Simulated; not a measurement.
# Run report: Ga$_{4}$Sb$_{4}$CO, geometry relaxation (part 1 of 2)

Ga$_{4}$Sb$_{4}$CO (slab, 10 atoms in the cell), computed with DFT PBEsol, scalar-relativistic, plane waves, PAW, no spin polarisation.

The structure derives from a Materials Project entry. The input holds or restrains some coordinates. Forces given for the steps count only the free coordinates. It belongs to a series of runs on one base structure; here: CO put at a top Ga site. Figures and captions count atoms from 1; the log counts them from 0 in places.

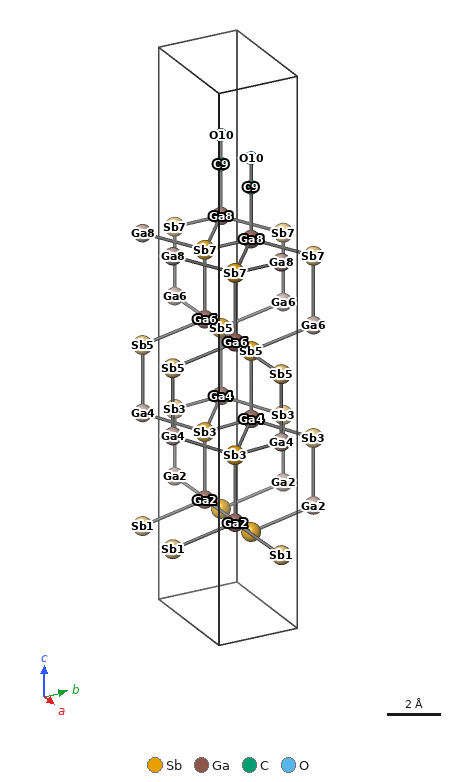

The structure as given in the input (ball-and-stick view of the 2 × 1 repeat of the cell, with the vacuum cut short, seen slightly off an axis; neighbours outside the cell are drawn fainter; atoms are numbered from 1 in the order of the input). An atom can appear more than once, as a periodic image.

Input:
```yaml
crystal:
  lattice:
    - [4.3051095151, 0.0, 0.0]
    - [-2.1525547576, 3.7283342062, 0.0]
    - [0.0, 0.0, 31.6967764417]
  atoms:
    - { symbol: Sb, position: [0.3333333333, 0.6666666667, 0.268166071] }
    - { symbol: Ga, position: [0.6666666667, 0.3333333333, 0.2964175583] }
    - { symbol: Sb, position: [0.6666666667, 0.3333333333, 0.3801784642] }
    - { symbol: Ga, position: [0.3333333333, 0.6666666667, 0.4084299516] }
    - { symbol: Sb, position: [0.3333333333, 0.6666666667, 0.4927980176] }
    - { symbol: Ga, position: [0.6666666667, 0.3333333333, 0.5201344186] }
    - { symbol: Sb, position: [0.6666666667, 0.3333333333, 0.6063289474] }
    - { symbol: Ga, position: [0.3333333333, 0.6666666667, 0.6316579046] }
    - { symbol: C, position: [0.3333333333, 0.6666666667, 0.6960177616] }
    - { symbol: O, position: [0.3333333333, 0.6666666667, 0.7322990536] }
basis:
  ecutwfc: 420
kpoints:
  mp_grid: { grid: [9, 9, 1] }
hamiltonian:
  xc: pbesol
scf:
  occupations: { method: gaussian, width: 0.1 }
output:
  forces: true
  eigenvalues: true
  write_density: true
  write_potential: true
  elf: true
  volumetric_format: npy
relax:
  adjacent_minimum: "off"
  f_tol: 0.03
  max_steps: 70
  constraints: [{ sites: [0, 1, 2, 3] }]
efield:
  axis: 3
  dipole_correction: true
  ramp_width: 0.04
```

Run on 2 threads of Intel Xeon (Sapphire Rapids), 32 GiB of memory available, shared host.

Launched with:
```bash
dft run input.yaml --threads 2 --pin off --max-ram 5120MiB --backend cpu --events-out ev --progress --plain --runs-dir out
```

What the program printed:
```
Engine: dft, x86_64-unknown-linux-gnu
Pseudopotentials: kind: paw
Pseudopotential: Sb, paw, valence charge 15, recommended cutoff 420 eV (normal), Sb.paw
Pseudopotential: Ga, paw, valence charge 13, recommended cutoff 420 eV (normal), Ga.paw
Pseudopotential: C, paw, valence charge 4, recommended cutoff 420 eV (normal), C.paw
Pseudopotential: O, paw, valence charge 6, recommended cutoff 420 eV (normal), O.paw
Functional definition: PBEsol
  exchange = pbesol_x
  correlation = pbesol_c
Crystal: 10 atoms, lattice volume = 508.761 Å³
Basis set: ecut = 420 eV, 9867 PW (Γ), exchange–correlation on 60×60×432 points (8 copies of the dense FFT grid, shifted against one another)
Bands: 74, of which v1, the nominal top of the filled ones, is band 61 counted from 1 (60 counted from 0)
Symmetry: 6 space group operations
Space group: P3m1 (ITA 156), of the structure as read, at distance tolerance 8.0e-5 Å
k-points: 12 of 81 (time reversal used)
Non-local potential: Sb, projectors of the file, l = 0: 2, l = 1: 2, l = 2: 2, l = 3: 2
Non-local potential: Ga, projectors of the file, l = 0: 2, l = 1: 2, l = 2: 3, l = 3: 1
Non-local potential: C, projectors of the file, l = 0: 2, l = 1: 2, l = 2: 1
Non-local potential: O, projectors of the file, l = 0: 2, l = 1: 2, l = 2: 1
PAW form: soft (Blöchl's): semilocal exchange-correlation on the pseudo side does not see the compensation charge
PAW frozen core: Sb, regenerated for the run's functional, and the local potential with it (the file was generated under x = pbe(κ = 0.804, μ = 0.2195149727645171), c = pbe(β = 0.06672455060314922))
PAW frozen core: Ga, regenerated for the run's functional, and the local potential with it (the file was generated under x = pbe(κ = 0.804, μ = 0.2195149727645171), c = pbe(β = 0.06672455060314922))
PAW frozen core: C, regenerated for the run's functional, and the local potential with it (the file was generated under x = pbe(κ = 0.804, μ = 0.2195149727645171), c = pbe(β = 0.06672455060314922))
PAW frozen core: O, regenerated for the run's functional, and the local potential with it (the file was generated under x = pbe(κ = 0.804, μ = 0.2195149727645171), c = pbe(β = 0.06672455060314922))
PAW one-centre angular grid: Sb, 590 points (default); XC on 64 Gauss nodes
PAW one-centre angular grid: Ga, 590 points (default); XC on 64 Gauss nodes
PAW one-centre angular grid: C, 110 points (default); XC on 64 Gauss nodes
PAW one-centre angular grid: O, 110 points (default); XC on 64 Gauss nodes
Initial density: superposition of atomic densities (neutral atoms: chi_scale 0, normalization atom), corrected by the library's trained network
Initial wavefunctions: pseudopotential atomic-orbital guess
Functional: x = pbesol(κ = 0.804, μ = 0.12345679012345678), c = pbesol(β = 0.046)
SCF iter   1: F=—  HF=-41410.588247 eV  |F-HF|=—  |Δ(HF+E_count)|=         —  Δρ=8.96e-3  dr2=9.98e0  ethr=1.77e-3  p=-0.093 e·Å  D=-3.32e-2 V/Å  ΔV_dip=1.05 eV  dr2_dipole=8.68e0  V_vac-E_F(+/−)=6.11/5.06 eV  ⟨swp⟩=7.6  Hψ=3920  notcnv=0
efield: sawtooth ramp at fractional position 0.9802 (placed from the atoms, in the widest stretch of the axis that holds none; the zero of the levels goes with the place), width 0.0400; the density the first Hamiltonian is built on has a dipole p = -0.093 e·Å; the dipole correction subtracts the counter field D = -3.32e-2 V/Å, which shifts the + side's vacuum level by +1.05 eV against the − side's; the planar-averaged density in the ramp window peaks in size at 1.9e-5 e/Å³
preconditioner: auto → LDOS  [insulator: Δε(μ)=0.337 eV  Ē_g=13.165 eV  σ=0.100 eV  W_gap=0.52  n_scr=98 (ndim 8)  ℏωp=14.7 eV  f_vac=0.489  D(μ)=0.31/eV (n_scr^D=2)  ε∞_Penn≈2.3  β→1.0]
SCF iter   2: F=—  HF=-41426.173019 eV  |F-HF|=—  |Δ(HF+E_count)|=    1.56e1  Δρ=7.07e-2  dr2=8.32e2  ethr=1.77e-3  p=0.715 e·Å  D=2.54e-1 V/Å  ΔV_dip=-8.06 eV  dr2_dipole=7.65e2  V_vac-E_F(+/−)=-0.62/7.44 eV  ⟨swp⟩=9.0  Hψ=2944  notcnv=0  defer=73  recentre
SCF iter   3: F=—  HF=-41410.430789 eV  |F-HF|=—  |Δ(HF+E_count)|=    1.57e1  Δρ=6.95e-3  dr2=8.60e0  ethr=1.77e-3  p=-0.060 e·Å  D=-2.15e-2 V/Å  ΔV_dip=0.68 eV  dr2_dipole=7.38e0  V_vac-E_F(+/−)=5.76/5.08 eV  ⟨swp⟩=6.3  Hψ=2167  notcnv=0  defer=68
SCF iter   4: F=—  HF=-41410.219055 eV  |F-HF|=—  |Δ(HF+E_count)|=   2.12e-1  Δρ=5.25e-3  dr2=4.49e0  ethr=1.77e-3  p=-0.065 e·Å  D=-2.30e-2 V/Å  ΔV_dip=0.73 eV  dr2_dipole=4.07e0  V_vac-E_F(+/−)=6.03/5.31 eV  ⟨swp⟩=1.5  Hψ=1045  notcnv=0  defer=69
SCF iter   5: F=—  HF=-41410.080843 eV  |F-HF|=—  |Δ(HF+E_count)|=   1.38e-1  Δρ=2.13e-3  dr2=2.48e-1  ethr=1.77e-3  p=-0.009 e·Å  D=-3.26e-3 V/Å  ΔV_dip=0.10 eV  dr2_dipole=1.11e-2  V_vac-E_F(+/−)=5.66/5.57 eV  ⟨swp⟩=2.6  Hψ=884  notcnv=0  defer=70
SCF iter   6: F=—  HF=-41410.082523 eV  |F-HF|=—  |Δ(HF+E_count)|=   1.68e-3  Δρ=3.02e-3  dr2=1.26e0  ethr=2.04e-4  p=0.037 e·Å  D=1.33e-2 V/Å  ΔV_dip=-0.42 eV  dr2_dipole=1.15e0  V_vac-E_F(+/−)=4.98/5.40 eV  ⟨swp⟩=2.1  Hψ=1063  notcnv=0  defer=69  recentre
SCF iter   7: F=—  HF=-41410.066687 eV  |F-HF|=—  |Δ(HF+E_count)|=   1.58e-2  Δρ=2.07e-3  dr2=2.23e-1  ethr=2.04e-4  p=0.030 e·Å  D=1.07e-2 V/Å  ΔV_dip=-0.34 eV  dr2_dipole=4.79e-2  V_vac-E_F(+/−)=5.20/5.55 eV  ⟨swp⟩=1.3  Hψ=823  notcnv=0  defer=69
SCF iter   8: F=—  HF=-41410.052859 eV  |F-HF|=—  |Δ(HF+E_count)|=   1.38e-2  Δρ=1.32e-3  dr2=5.31e-2  ethr=1.83e-4  p=0.069 e·Å  D=2.44e-2 V/Å  ΔV_dip=-0.77 eV  dr2_dipole=4.07e-2  V_vac-E_F(+/−)=4.71/5.48 eV  ⟨swp⟩=1.0  Hψ=983  notcnv=0  defer=69
SCF iter   9: F=—  HF=-41410.054043 eV  |F-HF|=—  |Δ(HF+E_count)|=   1.18e-3  Δρ=2.53e-3  dr2=8.64e-1  ethr=4.36e-5  p=0.152 e·Å  D=5.41e-2 V/Å  ΔV_dip=-1.72 eV  dr2_dipole=7.10e-1  V_vac-E_F(+/−)=3.79/5.50 eV  ⟨swp⟩=2.1  Hψ=1099  notcnv=0  defer=69  recentre
SCF iter  10: F=—  HF=-41410.054093 eV  |F-HF|=—  |Δ(HF+E_count)|=   5.08e-5  Δρ=1.97e-3  dr2=4.57e-1  ethr=4.36e-5  p=0.132 e·Å  D=4.68e-2 V/Å  ΔV_dip=-1.48 eV  dr2_dipole=3.71e-1  V_vac-E_F(+/−)=3.90/5.39 eV  ⟨swp⟩=1.7  Hψ=977  notcnv=0  defer=69
SCF iter  11: F=—  HF=-41410.045558 eV  |F-HF|=—  |Δ(HF+E_count)|=   8.54e-3  Δρ=2.40e-4  dr2=9.30e-3  ethr=4.36e-5  p=0.152 e·Å  D=5.39e-2 V/Å  ΔV_dip=-1.71 eV  dr2_dipole=7.13e-3  V_vac-E_F(+/−)=3.72/5.43 eV  ⟨swp⟩=1.2  Hψ=823  notcnv=0  defer=69
SCF iter  12: F=—  HF=-41410.045488 eV  |F-HF|=—  |Δ(HF+E_count)|=   6.96e-5  Δρ=3.96e-4  dr2=2.50e-2  ethr=7.62e-6  p=0.153 e·Å  D=5.44e-2 V/Å  ΔV_dip=-1.72 eV  dr2_dipole=2.13e-2  V_vac-E_F(+/−)=3.70/5.43 eV  ⟨swp⟩=1.0  Hψ=941  notcnv=0  defer=69
SCF iter  13: F=—  HF=-41410.045261 eV  |F-HF|=—  |Δ(HF+E_count)|=   2.28e-4  Δρ=2.10e-4  dr2=6.44e-3  ethr=7.62e-6  p=0.151 e·Å  D=5.37e-2 V/Å  ΔV_dip=-1.70 eV  dr2_dipole=5.46e-3  V_vac-E_F(+/−)=3.71/5.42 eV  ⟨swp⟩=1.0  Hψ=817  notcnv=0  defer=69
SCF iter  14: F=—  HF=-41410.045191 eV  |F-HF|=—  |Δ(HF+E_count)|=   7.00e-5  Δρ=5.32e-5  dr2=4.26e-4  ethr=5.28e-6  p=0.150 e·Å  D=5.32e-2 V/Å  ΔV_dip=-1.69 eV  dr2_dipole=3.55e-4  V_vac-E_F(+/−)=3.72/5.41 eV  ⟨swp⟩=1.0  Hψ=817  notcnv=0  defer=69
SCF iter  15: F=—  HF=-41410.045189 eV  |F-HF|=—  |Δ(HF+E_count)|=   2.00e-6  Δρ=1.92e-5  dr2=3.21e-5  ethr=3.49e-7  p=0.149 e·Å  D=5.30e-2 V/Å  ΔV_dip=-1.68 eV  dr2_dipole=2.64e-5  V_vac-E_F(+/−)=3.73/5.41 eV  ⟨swp⟩=1.1  Hψ=818  notcnv=0  defer=69
SCF iter  16: F=-41410.045186 eV  HF=-41410.045188 eV  |F-HF|=1.42e-6  |Δ(HF+E_count)|=   6.67e-7  Δρ=4.82e-6  dr2=9.53e-7  ethr=1.84e-8  p=0.149 e·Å  D=5.31e-2 V/Å  ΔV_dip=-1.68 eV  dr2_dipole=7.23e-7  V_vac-E_F(+/−)=3.73/5.41 eV  ⟨swp⟩=22.9  Hψ=8736  notcnv=0
SCF 1 converged in 16 iterations: F = -41410.045186 eV  dr2 = 9.53e-7
  Residual-converged pass: ⟨swp⟩=1.0  Hψ=936  notcnv=0  max |occ|·‖R‖ = 7.0e-9 eV (tolerance 1.0e-8 eV)  dr2=9.53e-7  dr2_onsite=1.73e-8  max |Δocc| = 2.1e-10
  greatest PAW one-centre occupation: 0.996 electrons in one spin orbital (limit 2), on the Sb atom at site 6 (counted from 0), in its partial waves of l = 2
relax step   1: F+E_penalty+E_count = -41410.04518646 eV  Δ(F+E_penalty+E_count) = +0.000e0 eV  max|allowed force component| = 5.083e-1 eV/Å  Δτ_max = 0.0000 Å  (16 SCF iters, dr2 threshold 2.25e-5 eV, accepted)
Initial density: handed on by an earlier stage of this run
Initial wavefunctions: those handed on with the density
iter 1 solved again at ethr=4.63e-5 eV; its pass at ethr=3.10e-3 eV (dr2=5.65e-2 eV) is discarded
SCF iter   1: F=—  HF=-41410.053161 eV  |F-HF|=—  |Δ(HF+E_count)|=         —  Δρ=2.06e-3  dr2=7.10e-2  ethr=4.63e-5  p=0.149 e·Å  D=5.31e-2 V/Å  ΔV_dip=-1.68 eV  dr2_dipole=5.29e-2  V_vac-E_F(+/−)=3.74/5.43 eV  ⟨swp⟩=2.0  Hψ=2479  notcnv=0  defer=80
efield: sawtooth ramp at fractional position 0.9802 (handed on by an earlier solve), width 0.0400; the density the first Hamiltonian is built on has a dipole p = 0.149 e·Å; the dipole correction subtracts the counter field D = 5.31e-2 V/Å, which shifts the + side's vacuum level by -1.68 eV against the − side's; the planar-averaged density in the ramp window peaks in size at 4.4e-6 e/Å³
eigensolver tolerance schedule calibrated: the retry pair's looser diagonalisation under-reported the residual by θ = 0.20 (0.11/decade); ethr = c·dr2/N_el runs at the constant in force after the calibration composes with the one it found (an armed cap, an earlier calibration), c = 8.0e-2
preconditioner: auto → LDOS  [metal: Δε(μ)=0.082 eV  Ē_g=13.053 eV  σ=0.100 eV  W_gap=0.44  n_scr=98 (ndim 8)  ℏωp=14.7 eV  f_vac=0.486  D(μ)=5.72/eV (n_scr^D=14)  β→1.0]
SCF iter   2: F=—  HF=-41410.051198 eV  |F-HF|=—  |Δ(HF+E_count)|=   1.96e-3  Δρ=4.13e-4  dr2=9.72e-4  ethr=4.63e-5  p=0.146 e·Å  D=5.21e-2 V/Å  ΔV_dip=-1.65 eV  dr2_dipole=1.37e-5  V_vac-E_F(+/−)=3.76/5.41 eV  ⟨swp⟩=1.0  Hψ=808  notcnv=0  defer=80
SCF iter   3: F=—  HF=-41410.051093 eV  |F-HF|=—  |Δ(HF+E_count)|=   1.06e-4  Δρ=2.22e-4  dr2=5.79e-4  ethr=6.36e-7  p=0.147 e·Å  D=5.22e-2 V/Å  ΔV_dip=-1.66 eV  dr2_dipole=2.32e-4  V_vac-E_F(+/−)=3.76/5.41 eV  ⟨swp⟩=2.8  Hψ=1493  notcnv=0  defer=80
SCF iter   4: F=—  HF=-41410.051014 eV  |F-HF|=—  |Δ(HF+E_count)|=   7.89e-5  Δρ=6.88e-5  dr2=3.99e-5  ethr=3.79e-7  p=0.147 e·Å  D=5.22e-2 V/Å  ΔV_dip=-1.65 eV  dr2_dipole=2.35e-6  V_vac-E_F(+/−)=3.76/5.41 eV  ⟨swp⟩=2.0  Hψ=1474  notcnv=0  defer=80
SCF iter   5: F=-41410.051010 eV  HF=-41410.051013 eV  |F-HF|=3.81e-6  |Δ(HF+E_count)|=   4.36e-7  Δρ=2.68e-5  dr2=8.62e-6  ethr=1.06e-8  p=0.147 e·Å  D=5.22e-2 V/Å  ΔV_dip=-1.65 eV  dr2_dipole=1.35e-6  V_vac-E_F(+/−)=3.76/5.41 eV  ⟨swp⟩=20.6  Hψ=9907  notcnv=0
SCF 2 converged in 5 iterations: F = -41410.051010 eV  dr2 = 8.62e-6
relax step   2: F+E_penalty+E_count = -41410.05100954 eV  Δ(F+E_penalty+E_count) = -5.823e-3 eV  max|allowed force component| = 2.696e-1 eV/Å  Δτ_max = 0.0383 Å  (5 SCF iters, dr2 threshold 1.61e-5 eV, accepted)
SCF iter   1: F=—  HF=-41410.057389 eV  |F-HF|=—  |Δ(HF+E_count)|=         —  Δρ=1.86e-3  dr2=1.12e-1  ethr=1.11e-4  p=0.147 e·Å  D=5.22e-2 V/Å  ΔV_dip=-1.65 eV  dr2_dipole=8.56e-2  V_vac-E_F(+/−)=3.78/5.43 eV  ⟨swp⟩=2.1  Hψ=1697  notcnv=0  defer=80
efield: sawtooth ramp at fractional position 0.9802 (handed on by an earlier solve), width 0.0400; the density the first Hamiltonian is built on has a dipole p = 0.147 e·Å; the dipole correction subtracts the counter field D = 5.22e-2 V/Å, which shifts the + side's vacuum level by -1.65 eV against the − side's; the planar-averaged density in the ramp window peaks in size at 4.4e-6 e/Å³
preconditioner: auto → LDOS  [metal: Δε(μ)=0.078 eV  Ē_g=13.058 eV  σ=0.100 eV  W_gap=0.42  n_scr=98 (ndim 8)  ℏωp=14.7 eV  f_vac=0.487  D(μ)=5.95/eV (n_scr^D=14)  β→1.0]
SCF iter   2: F=—  HF=-41410.054698 eV  |F-HF|=—  |Δ(HF+E_count)|=   2.69e-3  Δρ=3.32e-4  dr2=1.54e-3  ethr=9.14e-5  p=0.142 e·Å  D=5.06e-2 V/Å  ΔV_dip=-1.60 eV  dr2_dipole=1.01e-3  V_vac-E_F(+/−)=3.81/5.41 eV  ⟨swp⟩=1.1  Hψ=1037  notcnv=0  defer=75
SCF iter   3: F=—  HF=-41410.054698 eV  |F-HF|=—  |Δ(HF+E_count)|=   2.48e-9  Δρ=9.08e-5  dr2=1.07e-4  ethr=1.27e-6  p=0.143 e·Å  D=5.08e-2 V/Å  ΔV_dip=-1.61 eV  dr2_dipole=1.82e-5  V_vac-E_F(+/−)=3.80/5.41 eV  ⟨swp⟩=2.0  Hψ=1275  notcnv=0  defer=75
SCF iter   4: F=—  HF=-41410.054691 eV  |F-HF|=—  |Δ(HF+E_count)|=   6.48e-6  Δρ=3.64e-5  dr2=1.01e-5  ethr=8.76e-8  p=0.143 e·Å  D=5.08e-2 V/Å  ΔV_dip=-1.61 eV  dr2_dipole=1.96e-7  V_vac-E_F(+/−)=3.80/5.41 eV  ⟨swp⟩=2.0  Hψ=1527  notcnv=0  defer=75
SCF iter   5: F=-41410.054696 eV  HF=-41410.054696 eV  |F-HF|=7.32e-8  |Δ(HF+E_count)|=   4.26e-6  Δρ=1.48e-5  dr2=1.87e-6  ethr=3.72e-9  p=0.143 e·Å  D=5.08e-2 V/Å  ΔV_dip=-1.61 eV  dr2_dipole=5.08e-8  V_vac-E_F(+/−)=3.80/5.41 eV  ⟨swp⟩=18.8  Hψ=9364  notcnv=0
SCF 3 converged in 5 iterations: F = -41410.054696 eV  dr2 = 1.87e-6
relax step   3: F+E_penalty+E_count = -41410.05469558 eV  Δ(F+E_penalty+E_count) = -3.686e-3 eV  max|allowed force component| = 2.594e-2 eV/Å  Δτ_max = 0.0209 Å  (5 SCF iters, dr2 threshold 4.54e-6 eV, accepted)
iter 1 solved again at ethr=1.54e-9 eV; its pass at ethr=3.10e-3 eV (dr2=1.88e-6 eV) is discarded
SCF iter   1: F=—  HF=-41410.054724 eV  |F-HF|=—  |Δ(HF+E_count)|=         —  Δρ=1.48e-5  dr2=1.87e-6  ethr=1.54e-9  p=0.143 e·Å  D=5.08e-2 V/Å  ΔV_dip=-1.61 eV  dr2_dipole=5.12e-8  V_vac-E_F(+/−)=3.80/5.41 eV  ⟨swp⟩=1.0  Hψ=2160  notcnv=0
efield: sawtooth ramp at fractional position 0.9802 (handed on by an earlier solve), width 0.0400; the density the first Hamiltonian is built on has a dipole p = 0.143 e·Å; the dipole correction subtracts the counter field D = 5.08e-2 V/Å, which shifts the + side's vacuum level by -1.61 eV against the − side's; the planar-averaged density in the ramp window peaks in size at 4.2e-6 e/Å³
preconditioner: auto → LDOS  [insulator: Δε(μ)=0.101 eV  Ē_g=13.060 eV  σ=0.100 eV  W_gap=0.52  n_scr=98 (ndim 8)  ℏωp=14.7 eV  f_vac=0.487  D(μ)=5.17/eV (n_scr^D=12)  ε∞_Penn≈2.3  β→1.0]
SCF iter   2: F=—  HF=-41410.054697 eV  |F-HF|=—  |Δ(HF+E_count)|=   2.70e-5  Δρ=1.54e-5  dr2=1.26e-6  ethr=1.54e-9  p=0.143 e·Å  D=5.08e-2 V/Å  ΔV_dip=-1.61 eV  dr2_dipole=4.87e-9  V_vac-E_F(+/−)=3.80/5.41 eV  ⟨swp⟩=2.0  Hψ=1268  notcnv=0
SCF iter   3: F=—  HF=-41410.054697 eV  |F-HF|=—  |Δ(HF+E_count)|=   5.07e-7  Δρ=5.41e-6  dr2=2.08e-7  ethr=1.03e-9  p=0.143 e·Å  D=5.08e-2 V/Å  ΔV_dip=-1.61 eV  dr2_dipole=2.28e-8  V_vac-E_F(+/−)=3.80/5.41 eV  ⟨swp⟩=2.0  Hψ=1220  notcnv=0
SCF iter   4: F=-41410.054697 eV  HF=-41410.054697 eV  |F-HF|=2.93e-8  |Δ(HF+E_count)|=   1.77e-7  Δρ=1.59e-6  dr2=2.62e-8  ethr=8.20e-11  p=0.143 e·Å  D=5.08e-2 V/Å  ΔV_dip=-1.61 eV  dr2_dipole=6.89e-9  V_vac-E_F(+/−)=3.80/5.41 eV  ⟨swp⟩=13.2  Hψ=6428  notcnv=0
SCF 4 converged in 4 iterations: F = -41410.054697 eV  dr2 = 2.62e-8
relax step   4: F+E_penalty+E_count = -41410.05469708 eV  Δ(F+E_penalty+E_count) = -1.502e-6 eV  max|allowed force component| = 2.596e-2 eV/Å  Δτ_max = 0.0000 Å  (4 SCF iters, accepted)
```

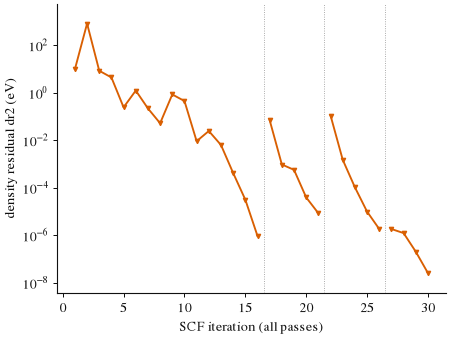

Convergence of the self-consistent field: density residual dr2 against the SCF iteration. The dotted lines part the SCF passes of the relaxation: geometry steps, rejected trials and re-solves on a re-selected basis. The passes take 16, 5, 5 and 4 iterations.

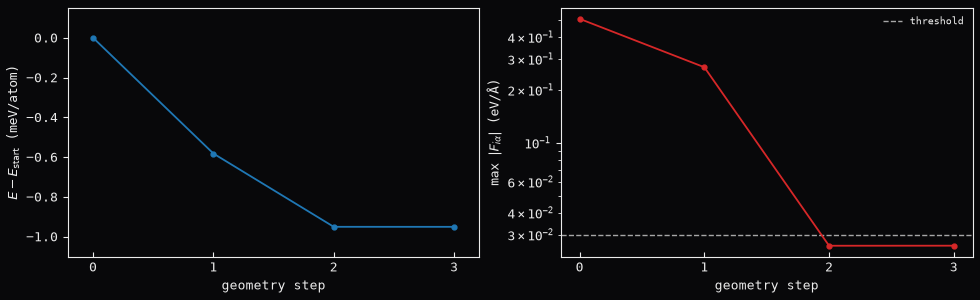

Progress of the restrained relaxation, step by step (the first geometry is step 0 here and step 1 in the log).

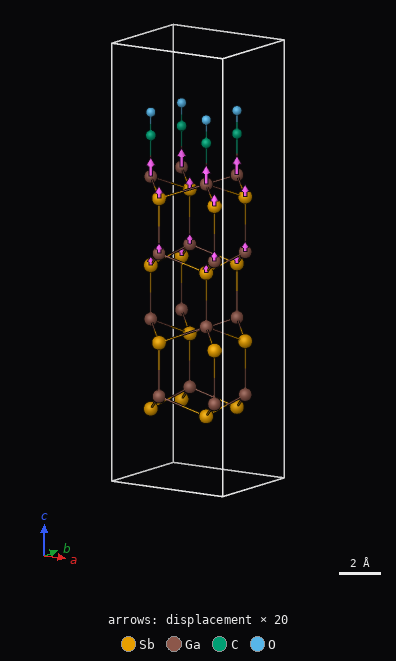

The starting structure with the displacements as pink arrows, magnified 20 times (ball-and-stick view of the 2 × 2 repeat of the cell, with the vacuum cut short, seen slightly off an axis). Over 3 geometry steps the energy falls by 1.0 meV per atom. The largest force component goes from 0.51 to 0.026 eV/Å. The atom that moves furthest is Ga8 (0.049 Å). Largest moves by element: Ga 0.049 Å, Sb 0.032 Å, O 0.002 Å, C 0.001 Å. The cell stays as it was. Among the contacts that change: Ga8–C9 2.040 → 1.990 Å, Ga4–Sb5 2.674 → 2.697 Å, Sb7–Ga8 2.612 → 2.617 Å, Ga6–Sb7 2.732 → 2.737 Å. (Atoms are counted from 1 in the order of the input.)

Timing: the PBEsol relaxation behind this (10 atoms in its input) took 66 s (wall time) on 2 threads of Intel Xeon Platinum 8488C (Sapphire Rapids). The machine was shared with other jobs. The program was a development build.
